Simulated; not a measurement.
# LiGdO₂: which moments are parallel?

LiGdO₂ (space group I4₁/amd, No. 141). Collinear spins, PBEsol+U. Red arrows stand for moments up, blue ones for moments down; the arrows' direction in space is only a way to draw them. Other atoms are drawn small. Thin lines mark a cell that repeats in the calculation.

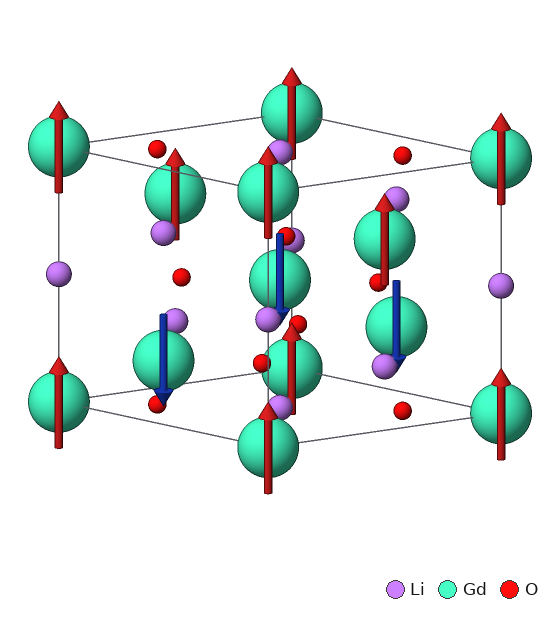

The Gd atoms carry 6.85 μB each, as the program attributes them to the atoms. Counted once each, as many moments point up as down, so the order is antiferromagnetic; the picture shows some atoms more than once. Seen from any one Gd atom, of the 4 Gd at 3.49 Å, 2 are parallel and 2 antiparallel; all four Gd at 4.52 Å are antiparallel; of the 8 Gd at 5.71 Å, 4 are parallel and 4 antiparallel. One run doesn't tell whether another order has a lower energy.

The run (SCF, PBEsol+U, spin-polarised, LiGdO2, 16 atoms, k-mesh 8×8×4, cutoff 420 eV) took 56 s on 4 threads of Arm Neoverse V1, shared host.
